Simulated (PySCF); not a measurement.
# C2H4 (ethylene): CCSDT/STO-3G

What is the vertical ionisation energy of C2H4 (ethylene) at CCSDT/STO-3G? The job is set up through a Python script.

The calculation is run with PySCF 2.14.0.

4 further runs of the same task are left out: 4 set aside as unsound or not needed.

**Measured values to compare with.**

From NIST CCCBDB, for the gas: vertical ionisation energy 10.68 eV.

The runs below are set against these values where they give the same quantity.

### Step 1. The molecule

The species is C2H4 (6 atoms), meant as a singlet with charge 0. SMILES: `C=C`. The shape is that of a PBE0-D4/def2-TZVP optimisation.

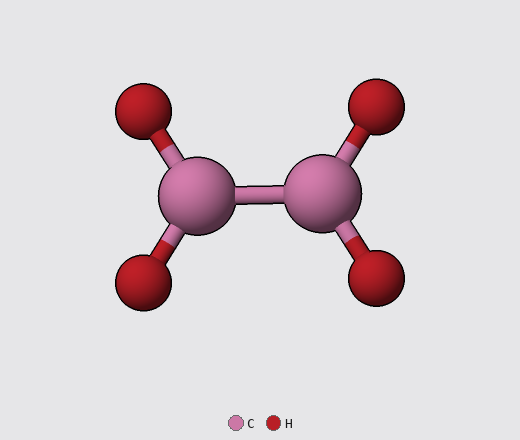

The structure, seen from a chosen angle (carbon pink, hydrogen red).

### Step 2. A single-point energy at CCSDT/STO-3G

File calc.py:

```python
from pyscf import gto, scf, cc

system = gto.M(
    atom='''
C   -0.087440  -0.639940  -0.142820
C    0.087490   0.639940   0.142810
H    0.031980  -1.412740   0.608940
H   -0.357440  -0.969100  -1.140500
H   -0.032090   1.412740  -0.608910
H    0.357510   0.969090   1.140480
''',
    verbose=3,
    max_memory=1860,
    spin=0,
    basis='sto-3g',
)

calc0 = scf.RHF(system)
calc0.conv_tol = 1e-10
calc0.kernel()
if not calc0.converged:
    calc0 = calc0.newton().run(calc0.mo_coeff, calc0.mo_occ)

mycc = cc.CCSDT(calc0, frozen=2)
mycc.kernel()
etot = mycc.e_tot
print(f'total energy: {etot:.8f} hartree')
```

Started as:

```bash
$ OMP_NUM_THREADS=1 python calc.py
```

Standard output:

```text
converged SCF energy = -77.073436578829
_make_eris_incore_RCCSDT

WARN: A large `blksize` is being used, which may cause large memory consumption
      for storing contraction intermediates. If memory is sufficient, consider using
      `pyscf.cc.rccsdt_highm.RCCSDT` instead.

WARN: A large `blksize_oovv` is being used, which may cause large memory consumption
      for storing contraction intermediates. If memory is sufficient, consider using
      `pyscf.cc.rccsdt_highm.RCCSDT` instead.

WARN: A large `blksize_oooo` is being used, which may cause large memory consumption
      for storing contraction intermediates. If memory is sufficient, consider using
      `pyscf.cc.rccsdt_highm.RCCSDT` instead.

RCCSDT converged
E(RCCSDT) = -77.23312964856747   E_corr = -0.1596930697384627
E_corr(same-spin) = -0.0104878087670243
E_corr(oppo-spin) = -0.149205260971438
total energy: -77.23312965 hartree
```

It took 0.95 s on 1 thread of Arm Neoverse V1, shared host; peak memory 0.11 GiB.

### Step 3. The doublet cation at the same level

File job.py:

```python
from pyscf import gto, cc

molecule = gto.M(
    atom='''
C     -0.165238    -1.209311    -0.269891
C      0.165332     1.209311     0.269872
H      0.060433    -2.669692     1.150730
H     -0.675464    -1.831334    -2.155233
H     -0.060641     2.669692    -1.150673
H      0.675596     1.831315     2.155195
''',
    basis='sto-3g',
    charge=1,
    verbose=3,
    max_memory=1860,
    spin=1,
    unit='bohr',
)

mf = molecule.UHF()
mf.conv_tol = 1e-10
mf.kernel()
if not mf.converged:
    mf = mf.newton().run(mf.mo_coeff, mf.mo_occ)

mycc = cc.CCSDT(mf, frozen=2)
mycc.kernel()
energy = mycc.e_tot
print('E(%s) = %.9f' % ('CCSDT', energy))
```

Started as:

```bash
$ OMP_NUM_THREADS=1 python job.py
```

Standard output:

```text
converged SCF energy = -76.7824404666449  <S^2> = 0.7539983  2S+1 = 2.0039943
_make_eris_incore_UCCSDT

WARN: A large `blksize_v_aaa` is being used, which may cause large memory consumption
      for storing contraction intermediates. If memory is sufficient, consider using
      `pyscf.cc.uccsdt_highm.UCCSDT` instead.

WARN: A large `blksize_v_aab` is being used, which may cause large memory consumption
      for storing contraction intermediates. If memory is sufficient, consider using
      `pyscf.cc.uccsdt_highm.UCCSDT` instead.

UCCSDT converged
E(UCCSDT) = -76.89522988646857   E_corr = -0.112789419823713
E_corr(same-spin) = -0.011061232984222
E_corr(oppo-spin) = -0.101728186839491
E(CCSDT) = -76.895229886
```

Run time: 1.5 s. Hardware: 1 thread of Arm Neoverse V1, shared host; peak memory 0.12 GiB.

### Step 4. Results

Level: CCSDT/STO-3G, 2 core orbitals frozen.

| quantity | value |
| --- | --- |
| singlet C2H4: total energy | -77.23313 Eh |
| singlet C2H4: dipole moment (Hartree–Fock density) | 0.00 D |
| singlet C2H4: HOMO energy (Hartree–Fock orbitals) | -8.95 eV |
| singlet C2H4: LUMO energy (Hartree–Fock orbitals) | 8.78 eV |
| singlet C2H4: HOMO–LUMO gap (Hartree–Fock orbitals) | 17.73 eV |
| singlet C2H4: correlation energy (2 core orbitals frozen) | -159.7 mEh |
| singlet C2H4: T1 diagnostic | 0.001 |
| doublet cation: total energy | -76.89523 Eh |
| doublet cation: HOMO energy (Hartree–Fock orbitals) (highest over α and β) | -20.89 eV |
| doublet cation: LUMO energy (Hartree–Fock orbitals) (lowest over α and β) | -6.88 eV |
| doublet cation: correlation energy (2 core orbitals frozen) | -112.8 mEh |
| doublet cation: ⟨S²⟩ of the reference determinant | 0.754 |
| doublet cation: T1 diagnostic | 0.003 |
| vertical ionisation energy (to the doublet cation) | 9.195 eV |

What this shows: The vertical ionisation energy comes to 9.19 eV (212 kcal/mol). The measured vertical value is 10.68 eV (NIST CCCBDB): this level is 1.49 eV (14 %) too low. In a minimal basis such a difference can be off by several eV, whatever the method. Mulliken charges (singlet C2H4) of the mean-field density run from -0.13 on C1 to +0.06 on H3; they depend strongly on the basis.
